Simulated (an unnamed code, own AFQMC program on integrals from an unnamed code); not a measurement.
# SiGeH₂ (singlet): AFQMC on the coupled-cluster ladder at distance Ge2–H4 = 2.448 Å, cc-pVDZ

Aim: compute SiGeH₂ (singlet) with auxiliary-field quantum Monte Carlo on the same integrals as coupled cluster, and set the energies side by side.

Computed with the unnamed code, Gaussian basis, and an in-house AFQMC program on its integrals; all values are calculated. Level: cc-pVDZ, frozen cores.

Plan: PBE (unrestricted); r2SCAN (unrestricted); PBE0 (unrestricted); B3LYP (unrestricted); wB97M-V (unrestricted); B2PLYP (unrestricted); CCSD(T) on RHF; CCSDT(Q) on RHF; Phaseless AFQMC, CISD trial on RHF; Phaseless AFQMC, single-determinant trial on RHF; UHF; CCSD(T) on UHF; CCSDT(Q) on UHF; Phaseless AFQMC, single-determinant trial on UHF.

4 further runs of the same task are left out: 4 that didn't finish.

## 1. The system

The geometry derives from a PBE0/def2-TZVP stationary point (not a proven minimum). One bond is set to the value named and the two fragments are kept rigid. No spin-orbit coupling is included. The filled d shell of Ge may be among the frozen orbitals whatever the setting's name suggests; the logs give the count.

4 atoms, charge 0, spin multiplicity 1.

Atoms are counted from 1 here; the program's logs count them from 0.

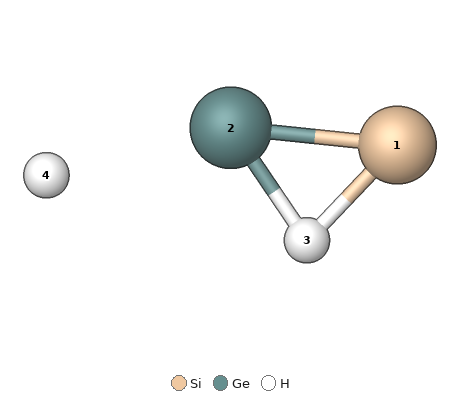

The structure; silicon light orange, germanium teal, hydrogen white; atoms are numbered from 1 in the order of the file.

Geometry (Å):

```tsv
atom	x (Å)	y (Å)	z (Å)
Si1	0.0000	-0.0069	1.5744
Ge2	0.0000	-0.0269	-0.5762
H3	0.0000	1.3236	0.5310
H4	0.0000	0.8055	-2.8783
```

## 2. PBE (unrestricted)

The input, in.yaml:

```yaml
crystal:
  periodic: [false, false, false]
  atoms:
    - {symbol: Si, position_ang: [0.000000, -0.006931, 1.574428]}
    - {symbol: Ge, position_ang: [0.000000, -0.026863, -0.576165]}
    - {symbol: H, position_ang: [0.000000, 1.323622, 0.530962]}
    - {symbol: H, position_ang: [0.000000, 0.805511, -2.878307]}
basis:
  gaussian: {orbitals: cc-pVDZ}
magnetization: {spin_polarized: true, initial_magnetization: 0}
hamiltonian: {xc: {name: PBE}}
output: {orbitals: {seedname: orbitals}}
```

Run with:

```bash
$ dft run in.yaml --threads 1 --pin off --events-out ev --progress --plain --max-ram 1382MiB
```

Log:

```text
Functional definition: PBE
  name "PBE"
  cite "Perdew, Burke & Ernzerhof, Phys. Rev. Lett. 77, 3865 (1996) doi:10.1103/PhysRevLett.77.3865"
  parent pbe
  parameter kappa = 0.804
  parameter beta = 0.06672455060314922
  exchange = pbe_x(kappa = kappa, mu = beta*pi^2/3)
  correlation = pbe_c(beta = beta)
599 factors; integrals over basis functions are off by at most 1.3e-3 eV
mean field evaluation 1: about -64409.7252 eV, gradient 1.1e1 eV
mean field evaluation 2: about -64407.0774 eV, gradient 1.9e1 eV
mean field evaluation 4: about -64410.7224 eV, gradient 9.7e-1 eV
mean field evaluation 8: about -64410.7316 eV, gradient 1.6e-1 eV
mean field evaluation 16: about -64408.7026 eV, gradient 7.7e0 eV
mean field evaluation 32: about -64409.8360 eV, gradient 7.4e-1 eV
mean field -64410.73190809 eV, -2367.0507384602 hartree, gradient 4.5e-6 eV, S^2 0.000000; 9 other end points of the search recorded, 0 dependent functions left out
reference -64410.73193807 eV, -2367.0507395618 hartree; 24, 24 occupied and 31, 31 virtual orbitals, 599 factors
Total energy: -64410.73193807 eV, -2367.0507395618 hartree
```

Run time: 4.9 s. Hardware: 1 thread of Arm Neoverse V2, shared host.

From the report: ⟨S²⟩ of the determinant 0.000 (pure singlet: 0.00).

## 3. r2SCAN (unrestricted)

Changes to in.yaml since step 2:

```diff
@@ -10,3 +10,2 @@
 magnetization: {spin_polarized: true, initial_magnetization: 0}
-hamiltonian: {xc: {name: PBE}}
-output: {orbitals: {seedname: orbitals}}
+hamiltonian: {xc: {name: r2SCAN}}
```

The command is unchanged.

Log, cut to the lines that bear on the results:

```text
Functional definition: r2SCAN
  name "r2SCAN"
  cite "Furness, Kaplan, Ning, Perdew & Sun, J. Phys. Chem. Lett. 11, 8208 (2020) doi:10.1021/acs.jpclett.0c02405"
  cite "Furness, Kaplan, Ning, Perdew & Sun, J. Phys. Chem. Lett. 11, 9248 (2020) doi:10.1021/acs.jpclett.0c03077"
  parent r2scan
[...]
599 factors; integrals over basis functions are off by at most 1.3e-3 eV
[...]
mean field -64422.03269752 eV, -2367.4660348116 hartree, gradient 2.6e-5 eV, S^2 0.388478; 8 other end points of the search recorded, 0 dependent functions left out
reference -64422.03270755 eV, -2367.4660351803 hartree; 24, 24 occupied and 31, 31 virtual orbitals, 599 factors
Total energy: -64422.03270755 eV, -2367.4660351803 hartree
```

It took 12 s on 1 thread of Arm Neoverse V2, shared host.

From the report: ⟨S²⟩ of the determinant 0.388 (pure singlet: 0.00).

## 4. PBE0 (unrestricted)

Changes to in.yaml since step 3:

```diff
@@ -10,2 +10,3 @@
 magnetization: {spin_polarized: true, initial_magnetization: 0}
-hamiltonian: {xc: {name: r2SCAN}}
+hamiltonian: {xc: {name: PBE0}}
+output: {orbitals: {seedname: orbitals}}
```

The command is unchanged.

Log, cut to the lines that bear on the results:

```text
Functional definition: PBE0
  name "PBE0"
  cite "Adamo & Barone, J. Chem. Phys. 110, 6158 (1999) doi:10.1063/1.478522"
  cite "Perdew, Burke & Ernzerhof, Phys. Rev. Lett. 77, 3865 (1996) doi:10.1103/PhysRevLett.77.3865"
  parent pbe
[...]
599 factors; integrals over basis functions are off by at most 1.3e-3 eV
[...]
mean field -64412.53834578 eV, -2367.1171238208 hartree, gradient 2.8e-5 eV, S^2 0.360130; 6 other end points of the search recorded, 0 dependent functions left out
reference -64412.53836882 eV, -2367.1171246674 hartree; 24, 24 occupied and 31, 31 virtual orbitals, 599 factors
Total energy: -64412.53836882 eV, -2367.1171246674 hartree
```

Run time: 5.5 s. Hardware: 1 thread of Arm Neoverse V2, shared host.

From the report: ⟨S²⟩ of the determinant 0.360 (pure singlet: 0.00).

## 5. B3LYP (unrestricted)

Changes to in.yaml since step 4:

```diff
@@ -10,3 +10,2 @@
 magnetization: {spin_polarized: true, initial_magnetization: 0}
-hamiltonian: {xc: {name: PBE0}}
-output: {orbitals: {seedname: orbitals}}
+hamiltonian: {xc: {name: B3LYP}}
```

Launched as before.

Log, cut to the lines that bear on the results:

```text
Functional definition: B3LYP
  name "B3LYP"
  cite "Stephens, Devlin, Chabalowski & Frisch, J. Phys. Chem. 98, 11623 (1994) doi:10.1021/j100096a001"
  cite "Becke, Phys. Rev. A 38, 3098 (1988) doi:10.1103/PhysRevA.38.3098"
  cite "Lee, Yang & Parr, Phys. Rev. B 37, 785 (1988) doi:10.1103/PhysRevB.37.785"
  cite "Vosko, Wilk & Nusair, Can. J. Phys. 58, 1200 (1980) doi:10.1139/p80-159"
[...]
599 factors; integrals over basis functions are off by at most 1.3e-3 eV
[...]
mean field -64424.92680920 eV, -2367.5723914541 hartree, gradient 2.4e-5 eV, S^2 0.232856; 6 other end points of the search recorded, 0 dependent functions left out
reference -64424.92702442 eV, -2367.5723993635 hartree; 24, 24 occupied and 31, 31 virtual orbitals, 599 factors
Total energy: -64424.92702442 eV, -2367.5723993635 hartree
```

It took 4.5 s on 1 thread of Arm Neoverse V2, shared host.

From the report: ⟨S²⟩ of the determinant 0.233 (pure singlet: 0.00).

## 6. wB97M-V (unrestricted)

Changes to in.yaml since step 5:

```diff
@@ -10,2 +10,3 @@
 magnetization: {spin_polarized: true, initial_magnetization: 0}
-hamiltonian: {xc: {name: B3LYP}}
+hamiltonian: {xc: {name: wB97M-V}}
+output: {orbitals: {seedname: orbitals}}
```

Same command.

Log, cut to the lines that bear on the results:

```text
Functional definition: wB97M-V
  name "wB97M-V"
  cite "Mardirossian & Head-Gordon, J. Chem. Phys. 144, 214110 (2016) doi:10.1063/1.4952647"
  cite "Becke, J. Chem. Phys. 107, 8554 (1997) doi:10.1063/1.475007"
  cite "Vydrov & Van Voorhis, J. Chem. Phys. 133, 244103 (2010) doi:10.1063/1.3521275"
  # Of w^i u^j: cxij and so on, Table III.
[...]
  gx(w, u) = 1 - cx + cx01*u + cx10*w
  gss(w, u) = css00 + css04*u^4 + css10*w + css20*w^2 + css43*w^4*u^3
  gos(w, u) = cos00 + cos10*w + (cos20 + cos21*u)*w^2 + (cos60 + cos61*u)*w^6
[...]
      + integral(e_c_pw_mod_opposite_spin*gos(b97_w_opposite, b97_u_opposite)) + vv10(b, c)
599 factors; integrals over basis functions are off by at most 1.3e-3 eV
182 factors; integrals over basis functions are off by at most 1.7e-5 eV
[...]
mean field -64418.99933308 eV, -2367.3545607246 hartree, gradient 3.0e-5 eV, S^2 0.370774; 6 other end points of the search recorded, 0 dependent functions left out
reference -64418.99936669 eV, -2367.3545619599 hartree; 24, 24 occupied and 31, 31 virtual orbitals, 599 factors
Total energy: -64418.99936669 eV, -2367.3545619599 hartree
```

Wall time 20 s (1 thread of Arm Neoverse V2, shared host); peak memory 0.25 GiB.

From the report: ⟨S²⟩ of the determinant 0.371 (pure singlet: 0.00).

## 7. B2PLYP (unrestricted)

Changes to in.yaml since step 6:

```diff
@@ -10,3 +10,3 @@
 magnetization: {spin_polarized: true, initial_magnetization: 0}
-hamiltonian: {xc: {name: wB97M-V}}
-output: {orbitals: {seedname: orbitals}}
+hamiltonian: {xc: {name: B2PLYP}}
+correlation: {electrons: outside_noble_gas}
```

The command is unchanged.

Log, cut to the lines that bear on the results:

```text
Functional definition: B2PLYP
  name "B2PLYP"
  cite "Grimme, J. Chem. Phys. 124, 034108 (2006) doi:10.1063/1.2148954"
  cite "Becke, Phys. Rev. A 38, 3098 (1988) doi:10.1103/PhysRevA.38.3098"
  cite "Lee, Yang & Parr, Phys. Rev. B 37, 785 (1988) doi:10.1103/PhysRevB.37.785"
[...]
599 factors; integrals over basis functions are off by at most 1.3e-3 eV
[...]
mean field -64406.33932736 eV, -2366.8893140958 hartree, gradient 9.9e-7 eV, S^2 0.595632; 7 other end points of the search recorded, 0 dependent functions left out
19 core orbitals not correlated: weight in the atoms' cores, before any rotation towards them, 0.999 or more for the frozen orbitals, at most 0.001 for the correlated occupied ones
reference -64406.33946451 eV, -2366.8893191358 hartree; 5, 5 occupied and 31, 31 virtual orbitals, 599 factors
second order -6.30812965 eV of doubles, -0.00000000 eV of singles
Total energy: -64408.04265952 eV, -2366.9519103979 hartree
```

Run time: 9.5 s. Hardware: 1 thread of Arm Neoverse V2, shared host.

From the report: ⟨S²⟩ of the determinant 0.596 (pure singlet: 0.00). The determinant is far from a pure spin state, so its energy mixes those of several spin states (harmless only where they are near-degenerate, as at dissociation).

## 8. CCSD(T) on RHF

Changes to in.yaml since step 7:

```diff
@@ -9,4 +9,3 @@
   gaussian: {orbitals: cc-pVDZ}
-magnetization: {spin_polarized: true, initial_magnetization: 0}
-hamiltonian: {xc: {name: B2PLYP}}
-correlation: {electrons: outside_noble_gas}
+magnetization: {spin_polarized: false}
+correlation: {method: ccsd_t, electrons: outside_noble_gas, hamiltonian_folder: ham}
```

The command is unchanged.

Log, cut to the lines that bear on the results:

```text
Functional definition: HF
  name "HF"
  cite "Fock, Z. Phys. 61, 126 (1930) doi:10.1007/BF01340294"
  parent pbe
[...]
599 factors; integrals over basis functions are off by at most 1.3e-3 eV
[...]
mean field -64361.18796622 eV, -2365.2300321784 hartree, gradient 1.9e-6 eV, S^2 0.000000; 0 other end points of the search recorded, 0 dependent functions left out; unrestricted orbitals would lower it
19 core orbitals not correlated: weight in the atoms' cores, before any rotation towards them, 1.000 or more for the frozen orbitals, at most 0.000 for the correlated occupied ones
reference -64361.18796622 eV, -2365.2300321784 hartree; 5, 5 occupied and 31, 31 virtual orbitals, 599 factors
second order -5.45193976 eV of doubles, -0.00000000 eV of singles
cycle   1  -5.98542109 eV  change   -5.3e-1 eV  update   1.2e-1
[...]
cycle  12  -6.51806639 eV  change    3.6e-6 eV  update   8.1e-6
perturbative correction -0.44186305 eV, -0.0162381678 hartree
Total energy: -64368.14789566 eV, -2365.4858048678 hartree
```

It took 1.1 s on 1 thread of Arm Neoverse V2, shared host.

From the report: correlation -6.9599 eV; T1 0.030; largest double amplitude 0.27.

This run also writes the integrals to the folder ham.

## 9. CCSDT(Q) on RHF

Changes to in.yaml since step 8:

```diff
@@ -10,2 +10,2 @@
 magnetization: {spin_polarized: false}
-correlation: {method: ccsd_t, electrons: outside_noble_gas, hamiltonian_folder: ham}
+correlation: {method: ccsdt_q, electrons: outside_noble_gas}
```

Launched as before.

Log, cut to the lines that bear on the results:

```text
Functional definition: HF
  name "HF"
  cite "Fock, Z. Phys. 61, 126 (1930) doi:10.1007/BF01340294"
  parent pbe
[...]
1083 factors; integrals over basis functions are off by at most 1.6e-7 eV
[...]
mean field -64361.18805399 eV, -2365.2300354040 hartree, gradient 6.7e-6 eV, S^2 0.000000; 0 other end points of the search recorded, 0 dependent functions left out; unrestricted orbitals would lower it
19 core orbitals not correlated: weight in the atoms' cores, before any rotation towards them, 1.000 or more for the frozen orbitals, at most 0.000 for the correlated occupied ones
reference -64361.18805399 eV, -2365.2300354040 hartree; 5, 5 occupied and 31, 31 virtual orbitals, 1083 factors
second order -5.45200225 eV of doubles, -0.00000000 eV of singles
cycle   1  -5.98543912 eV  change   -5.3e-1 eV  update   1.4e-1
[...]
cycle  19  -7.00085040 eV  change    8.8e-7 eV  update   8.7e-7
perturbative correction -0.04572254 eV, -0.0016802723 hartree
Total energy: -64368.23462693 eV, -2365.4889921833 hartree
```

It took 4.6 s on 1 thread of Arm Neoverse V2, shared host.

From the report: correlation -7.0466 eV; T1 0.034; largest double amplitude 0.32.

## 10. Phaseless AFQMC, CISD trial on RHF

It reads the integrals that the CCSD(T) run on this determinant wrote.

Run with:

```bash
$ afqmc ham --method phaseless --trial cisd --walkers 60 --populations 1 --least-time 40 --time-step 0.005 --steps-per-block 50 --equilibration-blocks 40 --max-blocks 300 --target-error 0.00076 --factor-cut 1e-05 --seed 7687 --release-times 0.24,0.51,0.99,1.62,2.4 --release-step 0.03 --release-every 4 --taylor-order 6
```

Log:

```text
orbitals 36  electrons 5 5  factors 279 of 599
reference energy -2365.23003218 Eh
CCSD correlation -0.23953481 Eh in 12 cycles, weight of the determinant in the CISD state 0.7728
energy of the start -2365.469567 Eh
 block  time / (1/Eh)  mean weight  energy / Eh
     1     0.250  0.9997  -2365.464949
     2     0.500  0.9991  -2365.464516
     3     0.750  0.9986  -2365.465722
     4     1.000  1.0000  -2365.467557
     5     1.250  1.0007  -2365.470789
     6     1.500  0.9992  -2365.474669
     7     1.750  1.0000  -2365.479931
     8     2.000  1.0005  -2365.475864
     9     2.250  0.9983  -2365.473973
    10     2.500  1.0000  -2365.474791
    17     4.250  1.0001  -2365.479843
    25     6.250  1.0001  -2365.479443
    33     8.250  1.0000  -2365.481763
    41    10.250  1.0000  -2365.488611
    49    12.250  0.9980  -2365.480961
    57    14.250  1.0001  -2365.474838
    65    16.250  1.0013  -2365.493054
    73    18.250  0.9978  -2365.500921
    81    20.250  0.9976  -2365.473253
    89    22.250  1.0006  -2365.501981
    97    24.250  1.0026  -2365.493468
   105    26.250  1.0002  -2365.495750
   113    28.250  0.9993  -2365.479010
   121    30.250  0.9983  -2365.489565
   129    32.250  0.9996  -2365.474187
   137    34.250  0.9982  -2365.481883
   145    36.250  1.0007  -2365.487843
   153    38.250  1.0004  -2365.483110
   161    40.250  1.0008  -2365.479067
   169    42.250  1.0005  -2365.488384
   177    44.250  0.9996  -2365.472201
   185    46.250  0.9995  -2365.478992
   193    48.250  0.9896  -2365.476913
   201    50.250  1.0015  -2365.490132
   209    52.250  1.0004  -2365.509498
   217    54.250  0.9998  -2365.484739
   225    56.250  1.0017  -2365.490022
   233    58.250  1.0005  -2365.482611
   241    60.250  1.0021  -2365.475885
   249    62.250  0.9989  -2365.484302
   257    64.250  0.9995  -2365.501104
   265    66.250  1.0007  -2365.484134
   273    68.250  1.0001  -2365.484052
   281    70.250  1.0000  -2365.471746
   289    72.250  1.0005  -2365.482667
   297    74.250  0.9999  -2365.476096
   305    76.250  0.9991  -2365.487385
   313    78.250  0.9998  -2365.476358
   321    80.250  0.9988  -2365.479059
   329    82.250  0.9996  -2365.482545
   337    84.250  0.9994  -2365.479264
blocks merged  error / Eh  count
     1  0.000468  300
     2  0.000610  150
     4  0.000756  75
     8  0.000959  37
    16  0.001150  18
    32  0.000877  9
released: time / (1/Eh)  energy / Eh  error  mean overlap
  0.24  -2365.485835  0.001072  0.9882
  0.51  -2365.486399  0.000743  0.9819
  0.99  -2365.487524  0.000776  0.9752
  1.62  -2365.487215  0.000978  0.9641
  2.40  -2365.487110  0.001458  0.9700
energy -2365.484513 +/- 0.001150 Eh
```

Energy -64368.1128 ± 0.0313 eV. Caveats: constraint bias not in the error; error above the target.

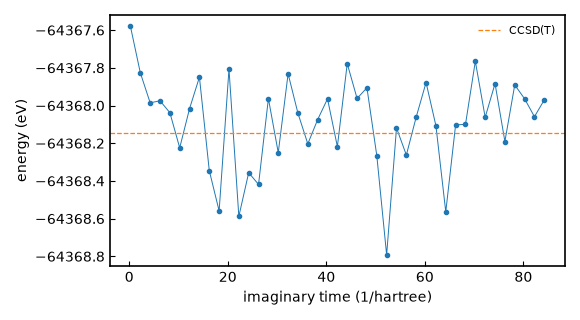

Block energies along the walk.

## 11. Phaseless AFQMC, single-determinant trial on RHF

It reads the integrals that the CCSD(T) run on this determinant wrote.

Run with:

```bash
$ afqmc ham --method phaseless --trial hf --walkers 120 --populations 1 --least-time 40 --time-step 0.005 --steps-per-block 20 --equilibration-blocks 160 --max-blocks 600 --target-error 0.00228 --factor-cut 1e-05 --seed 8789 --taylor-order 6
```

Log:

```text
orbitals 36  electrons 5 5  factors 279 of 599
reference energy -2365.23003218 Eh
CCSD correlation -0.23953481 Eh in 12 cycles, weight of the determinant in the CISD state 0.7728
energy of the start -2365.230032 Eh
 block  time / (1/Eh)  mean weight  energy / Eh
     1     0.100  1.0018  -2365.259084
     2     0.200  1.0010  -2365.284855
     3     0.300  1.0026  -2365.304981
     4     0.400  1.0000  -2365.323501
     5     0.500  1.0018  -2365.331205
     6     0.600  1.0007  -2365.340965
     7     0.700  1.0016  -2365.353199
     8     0.800  0.9993  -2365.362639
     9     0.900  1.0010  -2365.368605
    10     1.000  1.0000  -2365.377084
    20     2.000  0.9997  -2365.417355
    39     3.900  0.9994  -2365.461598
    58     5.800  0.9987  -2365.468084
    77     7.700  1.0006  -2365.488221
    96     9.600  1.0015  -2365.755170
   115    11.500  0.9988  -2365.459242
   134    13.400  0.9987  -2365.449714
   153    15.300  0.9988  -2365.468007
   172    17.200  1.0008  -2365.461873
   191    19.100  0.9976  -2365.454202
   210    21.000  1.0000  -2365.475026
   229    22.900  0.9993  -2365.483287
   248    24.800  0.9972  -2365.480442
   267    26.700  1.0015  -2365.510270
   286    28.600  1.0006  -2365.482825
   305    30.500  1.0007  -2365.458392
   324    32.400  1.0008  -2365.459729
   343    34.300  0.9994  -2365.456438
   362    36.200  1.0006  -2365.477019
   381    38.100  1.0005  -2365.482508
   400    40.000  0.9994  -2365.497223
   419    41.900  0.9997  -2365.482098
   438    43.800  1.0000  -2365.513208
   457    45.700  1.0008  -2365.455182
   476    47.600  0.9999  -2365.487155
   495    49.500  1.0013  -2365.481479
   514    51.400  1.0014  -2365.463745
   533    53.300  0.9994  -2365.451481
   552    55.200  0.9981  -2365.498514
   571    57.100  1.0010  -2365.487187
   590    59.000  1.0006  -2365.448648
   609    60.900  0.9983  -2365.481090
   628    62.800  0.9989  -2365.521053
   647    64.700  0.9998  -2365.484869
   666    66.600  0.9986  -2365.476700
   685    68.500  1.0004  -2365.484004
   704    70.400  1.0000  -2365.492911
   723    72.300  1.0011  -2365.483208
   742    74.200  1.0003  -2365.463114
blocks merged  error / Eh  count
     1  0.000832  600
     2  0.001102  300
     4  0.001458  150
     8  0.001894  75
    16  0.002351  37
    32  0.002877  18
    64  0.002994  9
energy -2365.479795 +/- 0.002877 Eh
```

Energy -64367.9844 ± 0.0783 eV. Caveats: constraint bias not in the error.

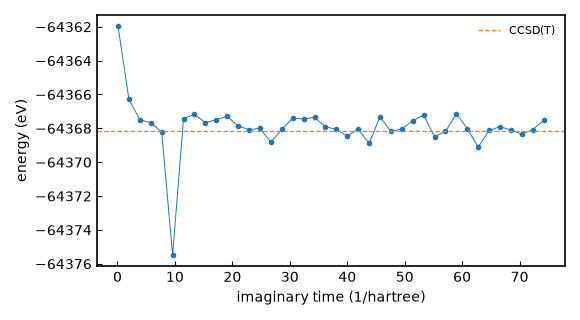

Block energies along the walk.

## 12. UHF

Changes to in.yaml since step 9:

```diff
@@ -9,3 +9,4 @@
   gaussian: {orbitals: cc-pVDZ}
-magnetization: {spin_polarized: false}
-correlation: {method: ccsdt_q, electrons: outside_noble_gas}
+magnetization: {spin_polarized: true, initial_magnetization: 0}
+hamiltonian: {xc: hf}
+output: {orbitals: {seedname: orbitals}}
```

Run with:

```bash
$ dft run in.yaml --threads 1 --pin off --events-out ev --progress --plain --max-ram 1382MiB
```

Log, cut to the lines that bear on the results:

```text
Functional definition: HF
  name "HF"
  cite "Fock, Z. Phys. 61, 126 (1930) doi:10.1007/BF01340294"
  parent pbe
[...]
599 factors; integrals over basis functions are off by at most 1.3e-3 eV
[...]
mean field -64362.09077773 eV, -2365.2632098897 hartree, gradient 3.3e-6 eV, S^2 1.143846; 9 other end points of the search recorded, 0 dependent functions left out
reference -64362.09077773 eV, -2365.2632098897 hartree; 24, 24 occupied and 31, 31 virtual orbitals, 599 factors
Total energy: -64362.09077773 eV, -2365.2632098897 hartree
```

Wall time 4.5 s (1 thread of Arm Neoverse V2, shared host).

From the report: ⟨S²⟩ of the determinant 1.144 (pure singlet: 0.00). The determinant is far from a pure spin state, so its energy mixes those of several spin states (harmless only where they are near-degenerate, as at dissociation).

(Part 1 of 2 ends here.)
